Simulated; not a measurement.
# ZrO2 (P2_1/c): the host for defect calculations

Before any defect goes in: ZrO2 (P2_1/c) at rest, and how it screens a charge.

Main program and level: unnamed code; plane-wave PAW DFT, PBEsol; relaxation of the host's cell and atoms; PAW set soft_1, in the first sound run; inputs show where later runs differ.

## (1) Starting point

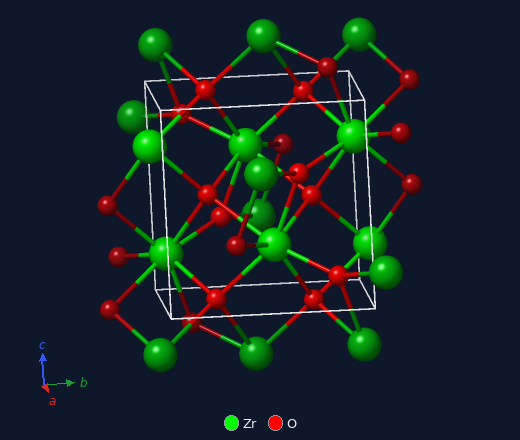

The cell as given, slightly off an axis (zirconium green, oxygen red). Some periodic images of atoms are drawn too.

## (2) Host cell relaxation

Lattice and positions are set free, within the symmetry that the program keeps.

Contents of cell/input.yaml:

```yaml
crystal:
  lattice:
    - [5.1539878, 0.0, 0.0]
    - [0.0, 5.2281087, 0.0]
    - [-0.873866, 0.0, 5.2575678]
  atoms:
    - { symbol: Zr, position: [0.72369083, 0.95785343, 0.79040241] }
    - { symbol: Zr, position: [0.72369083, 0.54214657, 0.29040241] }
    - { symbol: Zr, position: [0.27630917, 0.45785343, 0.70959759] }
    - { symbol: Zr, position: [0.27630917, 0.04214657, 0.20959759] }
    - { symbol: O, position: [0.0692086, 0.16628806, 0.84382813] }
    - { symbol: O, position: [0.0692086, 0.33371194, 0.34382813] }
    - { symbol: O, position: [0.55069697, 0.25742044, 0.02139567] }
    - { symbol: O, position: [0.44930303, 0.75742044, 0.47860433] }
    - { symbol: O, position: [0.55069697, 0.24257956, 0.52139567] }
    - { symbol: O, position: [0.44930303, 0.74257956, 0.97860433] }
    - { symbol: O, position: [0.9307914, 0.66628806, 0.65617187] }
    - { symbol: O, position: [0.9307914, 0.83371194, 0.15617187] }
basis:
  ecutwfc: 420
  xc_grid: 2
hamiltonian:
  xc: pbesol
  pseudopotentials: { kind: paw, paw: { folder: soft_1 }, xc_functional: pbe }
kpoints:
  mp_grid: { grid: [6, 6, 5] }
scf:
  occupations: { method: fixed }
  max_iter: 100
relax:
  f_tol: 0.005
  max_steps: 60
  cell: {}
output:
  forces: true
  stress: true
checkpoint:
  write: "../cell.run"
  compress: false
  write_wavefunctions: false
  write_every: 100000
```

Started as:

```console
dft run input.yaml --threads 32 --pin off --max-ram 84787MiB --backend cuda --events-out ev --progress --plain --runs-dir out --max-vram 78GiB
```

Numbers of over 12 decimals in the logs are rounded to 6 here.

Log:

```text
[... repeated set-up lines and file paths are left out, and long positions are rounded to six places ...]
Engine: dft, aarch64-unknown-linux-gnu
Pseudopotentials: kind: paw
Pseudopotential: Zr, paw, valence charge 12, recommended cutoff 420 eV (normal), soft_1/Zr.paw
Pseudopotential: O, paw, valence charge 6, recommended cutoff 420 eV (normal), soft_1/O.paw
Functional definition: PBEsol
  exchange = pbesol_x
  correlation = pbesol_c
[...]
Crystal: 12 atoms, lattice volume = 141.668 Å³
Basis set: ecut = 420 eV, 2769 PW (Γ), exchange–correlation on 72×72×72 points (8 copies of the dense FFT grid, shifted against one another)
Bands: 60, of which v1, the nominal top of the filled ones, is band 48 counted from 1 (47 counted from 0)
Symmetry: 4 space group operations
Space group: P21/c (ITA 14), of the structure as read, at distance tolerance 5.2e-5 Å
k-points: 64 of 180
Non-local potential: Zr, projectors of the file, l = 0: 3, l = 1: 2, l = 2: 2, l = 3: 1
Non-local potential: O, projectors of the file, l = 0: 2, l = 1: 2, l = 2: 1
PAW form: soft (Blöchl's): semilocal exchange-correlation on the pseudo side does not see the compensation charge
PAW frozen core: Zr, regenerated for the run's functional, and the local potential with it (the file was generated under x = pbe(κ = 0.804, μ = 0.219515), c = pbe(β = 0.066725))
PAW frozen core: O, regenerated for the run's functional, and the local potential with it (the file was generated under x = pbe(κ = 0.804, μ = 0.219515), c = pbe(β = 0.066725))
PAW one-centre angular grid: Zr, 590 points (default); XC on 64 Gauss nodes
PAW one-centre angular grid: O, 110 points (default); XC on 64 Gauss nodes
Initial density: superposition of atomic densities (chi_scale 0.1, normalization cell, long waves kept (reshape's long-wave potential 0.02 eV rms))
Initial wavefunctions: pseudopotential atomic-orbital guess
[...]
Functional: x = pbesol(κ = 0.804, μ = 0.123457), c = pbesol(β = 0.046)
SCF iter   1: F=—  HF=-21023.572577 eV  |Δ(HF+E_count)|=         —  Δρ=5.12e-2  dr2=3.32e0  Hψ=12854
preconditioner: auto → Resta (q_TF=auto, 2.557 Å⁻¹)  ε∞=4.1  [insulator: Δε(μ)=3.447 eV  Ē_g=16.698 eV  n_scr=34 (ndim 8)  ℏωp=29.3 eV  f_vac=0.000  ε∞_Penn≈4.1]
SCF iter   2: F=—  HF=-21023.315486 eV  |Δ(HF+E_count)|=   2.57e-1  Δρ=3.02e-2  dr2=1.10e0  Hψ=4496
SCF iter   3: F=—  HF=-21023.238247 eV  |Δ(HF+E_count)|=   7.72e-2  Δρ=1.38e-2  dr2=2.76e-1  Hψ=5095
automatic band count: iteration 3 solves 56 bands in place of 60: the levels show a gap, and the empty bands left out lie too high to hold charge; the band table lists the bands solved (type scf.n_extra_bands for more)
[...]
SCF 1 converged in 9 iterations: F = -21023.195216 eV  dr2 = 3.51e-8
  greatest PAW one-centre occupation: 0.996 electrons in one spin orbital (limit 2), on the Zr atom at site 2 (counted from 0), in its partial waves of l = 0
relax step   1: F+E_penalty+E_count = -21023.19521624 eV  Δ(F+E_penalty+E_count) = +0.000e0 eV  max|allowed force component| = 6.885e-2 eV/Å  Δτ_max = 0.0000 Å  P = -3.245 GPa  Ω = 141.668 Å³  (9 SCF iters, dr2 threshold 1.00e-7 eV, accepted)
[... the SCF cycles and remarks between the steps are left out from here to the last step ...]
relax step   2: F+E_penalty+E_count = -21023.22150219 eV  Δ(F+E_penalty+E_count) = -2.629e-2 eV  max|allowed force component| = 4.329e-2 eV/Å  Δτ_max = 0.0075 Å  P = +0.820 GPa  Ω = 139.136 Å³  energy of the carried Pulay correction = +6.635e-3 eV  (6 SCF iters, dr2 threshold 1.20e-6 eV, accepted)
relax step   8: F+E_penalty+E_count = -21023.21772392 eV  Δ(F+E_penalty+E_count) = -1.603e-4 eV  max|allowed force component| = 9.122e-4 eV/Å  Δτ_max = 0.0022 Å  P = -0.003 GPa  Ω = 139.538 Å³  energy of the carried Pulay correction = +1.378e-4 eV  (5 SCF iters, dr2 threshold 2.41e-8 eV, accepted)
[...]
iter 1 solved again at ethr=1.64e-8 eV; its pass at ethr=3.10e-3 eV (dr2=1.57e-5 eV) is discarded
SCF iter   1: F=—  HF=-21023.217613 eV  |Δ(HF+E_count)|=         —  Δρ=3.72e-6  dr2=5.83e-9  Hψ=24512
[...]
SCF iter   2: F=—  HF=-21023.217598 eV  |Δ(HF+E_count)|=   1.48e-5  Δρ=1.86e-6  dr2=1.31e-9  Hψ=7814
SCF iter   3: F=—  HF=-21023.217598 eV  |Δ(HF+E_count)|=  8.66e-10  Δρ=9.58e-7  dr2=4.03e-10  Hψ=4615
SCF iter   4: F=-21023.217598 eV  HF=-21023.217598 eV  |Δ(HF+E_count)|=  4.47e-10  Δρ=2.96e-7  dr2=9.32e-11  Hψ=20396
SCF 9 converged in 4 iterations: F = -21023.217598 eV  dr2 = 9.32e-11
relax step   9: F+E_penalty+E_count = -21023.21759774 eV  Δ(F+E_penalty+E_count) = +1.262e-4 eV  max|allowed force component| = 9.071e-4 eV/Å  Δτ_max = 0.0000 Å  P = -0.004 GPa  Ω = 139.538 Å³  stress off target by 9.27e-3 GPa  SCF on the basis re-selected at this cell (its energy is not comparable with the rows above)  (4 SCF iters)
basis re-selected at this cell: Δ(F+E_penalty+E_count) = +1.262e-4 eV, ΔP = -0.001 GPa vs the last step (what re-selecting the basis moved, of the pressure what is left beyond the Pulay correction that the steps carried, after the strain that the cell walked [...]
SCF converged after 4 iterations
Free energy (F): -21023.217598 eV
Harris-Foulkes:  -21023.217598 eV  (|F-HF|=2.55e-11)
Internal energy: -21023.217598 eV  (E = F + TS)
E sigma→0 (E₀):  -21023.217598 eV
Fermi energy:    10.443520 eV
--- Per-component energies (eV) ---
  E_band       = -364.934221
  E_kinetic    = 2618.861253
  E_local      = -4937.108270  (includes V_loc(G=0)·N_el)
  E_nonlocal   = 714.969085
  E_hartree    = 1713.916935
  E_xc         = -1187.478902
  E_vxc        = -1464.820974  (∫ρ·V_xc dr)
  E_paw        = -12892.315557  (= ΣΔE_a)
  E_vpaw       = -724.675332  (= ΣTr[D̂ρ^β])
  E_aug_tail   = 0.006124  (compensation charges beyond the density's cutoff)
  E_ewald      = -7055.013453
  E_core_change = 0.945187  (= ΣΔE_core)
  E_smearing   = -0.000000  (= −TS)
  E_closure    = -0.000000  (closes the sum)
  Σ components = -21023.217598   (vs F -21023.217598, Δ=0.00e0)
--- Forces (eV/Å), atoms counted from 1 ---
  atom   1  Zr    -0.00000920     0.00000145     0.00003324
  atom   2  Zr    -0.00000920    -0.00000145     0.00003324
  atom   3  Zr     0.00000920     0.00000145    -0.00003324
  atom   4  Zr     0.00000920    -0.00000145    -0.00003324
  atom   5  O      0.00090714     0.00055178    -0.00005568
  atom   6  O      0.00090714    -0.00055178    -0.00005568
  [... 6 more lines of this table ...]
  max |Σ_I F_I| component: 1.08e-19 eV/Å
--- Stress (GPa, compression-positive) ---
       -0.004548       0.000000       0.001149
        0.000000       0.002452       0.000000
        0.001149       0.000000      -0.008989
  P = ⅓ Tr σ = -0.0037 GPa (-0.037 kbar)
--- Band table (eV; the first three rows and the last of 64) ---
  k-point 0: bands = ["-36.8815", "-36.8138", "-36.8059", "-36.8037", "-15.6209", "-15.5577", "-15.5555", "-15.1895", "-15.0957", [... rest cut ...]
  k-point 1: bands = ["-36.8747", "-36.8187", "-36.8060", "-36.8055", "-15.5845", "-15.5185", "-15.4929", "-15.2361", "-15.1607", [... rest cut ...]
--- Relaxed structure (7 steps of the walk, 7 accepted, 2 SCFs on fresh bases) ---
  F+E_penalty+E_count = -21023.21759774 eV   max|allowed force component| = 9.071e-4 eV/Å   (the final SCF, on the basis selected at the relaxed cell)
  cell:  # Å, volume = 139.5383 Å³
    - [5.127908, 7.896461396187345e-19, -0.0071125]
    - [8.010022554694678e-19, 5.211228, 5.831122196204252e-18]
    - [-0.876700, 5.730093496267719e-18, 5.222932]
  atoms:
    - { symbol: Zr, position: [0.722848, 0.956728, 0.790526] }
    - { symbol: Zr, position: [0.722848, 0.543272, 0.290526] }
    - { symbol: Zr, position: [0.277152, 0.456728, 0.709474] }
    - { symbol: Zr, position: [0.277152, 0.043272, 0.209474] }
    - { symbol: O, position: [0.069978, 0.163525, 0.841347] }
    - { symbol: O, position: [0.069978, 0.336475, 0.341347] }
  [... 6 more lines of this table ...]
```

The job ended after 7 s (1 × NVIDIA GB200 with 32 threads of Arm Neoverse V2, shared host; peak memory 0.83 GiB).

Step by step:

| step | energy less that of the first step (eV) | largest force component (eV/Å) | pressure (GPa) | volume (Å³) |
| --- | --- | --- | --- | --- |
| 1 | 0.0000 | 0.0688 | -3.25 | 141.67 |
| 2 | -0.0263 | 0.0433 | 0.82 | 139.14 |
| 3 | -0.0268 | 0.0229 | 0.04 | 139.65 |
| 4 | -0.0269 | 0.0143 | -0.04 | 139.69 |
| 5 | -0.0272 | 0.0073 | -0.01 | 139.64 |
| 6 | -0.0274 | 0.0029 | 0.01 | 139.59 |
| 7 | -0.0223 | 0.0029 | -0.06 | 139.59 |
| 8 | -0.0225 | 0.0009 | 0.00 | 139.54 |
| 9* | -0.0224 | 0.0009 | 0.00 | 139.54 |

Relaxation steps marked * repeat the geometry before them on a plane-wave basis chosen anew for their cell, so energy and pressure can jump there. The log counts 2 steps on a newly chosen plane-wave basis, not all of them marked here; energy and pressure can jump at such steps.

The run keeps the 4 symmetry operations that it works with, so distortions that break them were not tested.

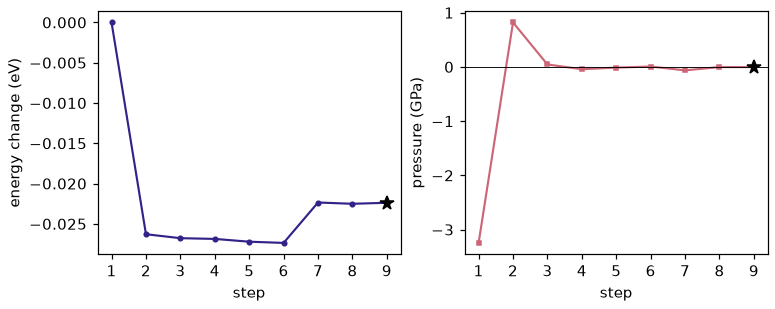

Energy and pressure along the relaxation. Stars mark steps on a basis chosen anew.

| cell as run | before | after | change |
| --- | --- | --- | --- |
| a (Å) | 5.154 | 5.128 | -0.5 % |
| b (Å) | 5.228 | 5.211 | -0.3 % |
| c (Å) | 5.330 | 5.296 | -0.6 % |
| β (°) | 99.44 | 99.61 | +0.2 % |
| volume (Å³/atom) | 11.81 | 11.63 | -1.5 % |

The atoms that moved most (Å, as changes of fractional coordinates times the final cell):

| atom | dx | dy | dz | length |
| --- | --- | --- | --- | --- |
| O12 | -0.006 | 0.014 | 0.013 | 0.020 |
| O6 | 0.006 | 0.014 | -0.013 | 0.020 |
| O11 | -0.006 | -0.014 | 0.013 | 0.020 |
| O5 | 0.006 | -0.014 | -0.013 | 0.020 |
| Zr2 | -0.004 | 0.006 | 0.001 | 0.007 |
| Zr1 | -0.004 | -0.006 | 0.001 | 0.007 |
| Zr4 | 0.004 | 0.006 | -0.001 | 0.007 |
| Zr3 | 0.004 | -0.006 | -0.001 | 0.007 |

Numbers from this step:

- pressure: -0.003695 GPa

The relaxation ends with a largest force component of 9.1e-4 eV/Å and a pressure of 0.00 GPa.

## (3) Dielectric tensors of the host

The response to a uniform electric field gives the electronic dielectric tensor.

This step: plane-wave PAW DFPT, PBEsol; dielectric tensors, Born charges and zone-centre modes of the host; PAW set soft_1.

Contents of eps/input.yaml:

```yaml
crystal:
  lattice:
    - [5.1279083163, 0.0, -0.0071125001]
    - [0.0, 5.2112279209, 0.0]
    - [-0.8766996267, 0.0, 5.2229316043]
  atoms:
    - { symbol: Zr, position: [0.7228482262, 0.956728372, 0.7905263313] }
    - { symbol: Zr, position: [0.7228482262, 0.543271628, 0.2905263313] }
    - { symbol: Zr, position: [0.2771517738, 0.456728372, 0.7094736687] }
    - { symbol: Zr, position: [0.2771517738, 0.043271628, 0.2094736687] }
    - { symbol: O, position: [0.0699781314, 0.1635245298, 0.8413470271] }
    - { symbol: O, position: [0.0699781314, 0.3364754702, 0.3413470271] }
    - { symbol: O, position: [0.5513387855, 0.2577180443, 0.0204873365] }
    - { symbol: O, position: [0.4486612145, 0.7577180443, 0.4795126635] }
    - { symbol: O, position: [0.5513387855, 0.2422819557, 0.5204873365] }
    - { symbol: O, position: [0.4486612145, 0.7422819557, 0.9795126635] }
    - { symbol: O, position: [0.9300218686, 0.6635245298, 0.6586529729] }
    - { symbol: O, position: [0.9300218686, 0.8364754702, 0.1586529729] }
basis:
  ecutwfc: 420
hamiltonian:
  xc: pbesol
  pseudopotentials: { kind: paw, paw: { folder: soft_1 }, xc_functional: pbe }
kpoints:
  mp_grid: { grid: [5, 5, 5] }
scf:
  occupations: { method: fixed }
  max_iter: 100
phonons:
  method: dfpt
  dielectric: true
  rigid_motions: translations
```

Log:

```text
[...]
Crystal: 12 atoms, lattice volume = 139.538 Å³
Basis set: ecut = 420 eV, 2735 PW (Γ), exchange–correlation on 72×72×72 points (8 copies of the dense FFT grid, shifted against one another)
Bands: 60, of which v1, the nominal top of the filled ones, is band 48 counted from 1 (47 counted from 0)
Symmetry: 4 space group operations
k-points: 63 of 125 (irreducible under 1 space group operation, time reversal used)
[...]
SCF iter   1: F=—  HF=-21023.643651 eV  |Δ(HF+E_count)|=         —  Δρ=5.20e-2  dr2=3.43e0  Hψ=12273
[...]
SCF iter   2: F=—  HF=-21023.354011 eV  |Δ(HF+E_count)|=   2.90e-1  Δρ=3.06e-2  dr2=1.13e0  Hψ=4608
[...]
SCF iter  11: F=-21023.217618 eV  HF=-21023.217618 eV  |Δ(HF+E_count)|=  6.84e-10  Δρ=1.97e-7  dr2=5.66e-11  Hψ=23947
SCF 1 converged in 11 iterations: F = -21023.217618 eV  dr2 = 5.66e-11
[...]
the response reads at least the filled bands of the reference SCF and the lowest empty band at each k-point, and that SCF's band table does not vouch for those bands. The notice of the band table in this run's record says why
[...]
NSCF: frozen V_eff on 1 k-points
[...]
NSCF: frozen V_eff on 39 k-points, pencils in batches of 32, up to order 240
[...]
DFPT response loops at q = (0, 0, 0) (fractional): preconditioner auto → Resta (q_TF=auto, 2.563 Å⁻¹)  ε∞=4.1 (no band partly filled); β = 1.00, the filter's whole step (`scf.mixing.beta` (0.50) is not read by the response loops at its default; [...]
[...]
DFPT response loops at Γ: preconditioner auto → Resta (q_TF=auto, 2.563 Å⁻¹)  ε∞=4.1 (no band partly filled); β = 1.00, the filter's whole step (`scf.mixing.beta` (0.50) is not read by the response loops at its default; [...]
── the response to a field inside a basis, on 6×6×6 k-points: an SCF that follows is theirs, and a resumed run solves both again ──
[...]
SCF 1 converged in 5 iterations: F = -21023.002618 eV  dr2 = 3.06e-8
[...]
SCF converged after 11 iterations
[...]
296.27      1             2.9694
        307.36      1             0.0000
        308.48      1            71.9658
        312.73      1             0.0000
        324.38      1             0.0000
        337.52      1             0.0000
        340.78      1            30.3565
        348.62      1            55.1999
        375.43      1             0.0000
        377.34      1             0.0000
        390.24      1            52.0718
        404.15      1            30.2893
        458.99      1             0.0000
        467.56      1            18.4956
        475.21      1            30.8649
        479.77      1             0.0000
        525.21      1             0.0000
        536.05      1             0.0000
        560.89      1            14.4302
        591.76      1             0.0000
        617.77      1             0.0000
        625.98      1             0.1253
        703.25      1            18.1510
        736.10      1             0.0000
  optical modes at Γ + LO–TO along q̂ = [1.0000, 0.0000, 0.0000]:
      ω (cm⁻¹)  modes    IR ((D/Å)²/amu)
        106.77      1             0.0000
        167.86      1             0.0000
        174.00      1             0.0000
        175.19      1             0.0654
        183.06      1             0.0000
        219.49      1             0.0000
        233.70      1             6.0832
        238.28      1             0.0081
        249.10      1            19.3788
        296.80      1             0.4778
        307.36      1             0.0000
        312.73      1             0.0000
        324.38      1             0.0000
        337.52      1             0.0000
        340.78      1            30.3565
        348.40      1            50.7268
[...]
optical modes at Γ + LO–TO along q̂ = [0.0000, 1.0000, 0.0000]:
      ω (cm⁻¹)  modes    IR ((D/Å)²/amu)
[...]
optical modes at Γ + LO–TO along q̂ = [0.0000, 0.0000, 1.0000]:
      ω (cm⁻¹)  modes    IR ((D/Å)²/amu)
[...]
467.56      1            18.4956
        471.48      1            29.4439
        479.77      1             0.0000
        525.21      1             0.0000
        536.05      1             0.0000
        560.89      1            14.4302
        591.76      1             0.0000
        617.77      1             0.0000
        625.98      1             0.1253
        654.51      1            90.1969
        706.80      1            24.6418
        736.10      1             0.0000
```

It took 18 s on 1 × NVIDIA GB200 with 32 threads; peak memory 3.2 GiB.

Reading the cycles: dr2 is the Hartree energy of the density residual (eV), the measure of convergence; HF is the Harris–Foulkes estimate of the energy, which meets the free energy F at convergence.

Electronic dielectric tensor:

```
5.40 0.00 0.17
0.00 5.46 0.00
0.17 0.00 5.07
```

Static dielectric tensor:

```
23.33  0.00  1.23
 0.00 21.49  0.00
 1.23  0.00 17.10
```

The principal values of the electronic dielectric tensor are 5.00, 5.46 and 5.47. The principal values of the static dielectric tensor are 16.87, 21.49 and 23.57.

(Part 1 of 2 ends here.)

[Logs are printed without paths, hosts, clocks, repeated set-up lines and the standing remarks that a program may print on its own settings, such as how far it seeks lower states.]

[Hosts, paths, dates, database ids (printed as entryN), source tags and the programs' standing remarks are cut or masked in the printed files.]

[Runs of the host that timed out are not shown.]

[For some hosts the program warned that the k-mesh of the response run may be too coarse for force constants and the static dielectric constant; such warnings are not always shown.]
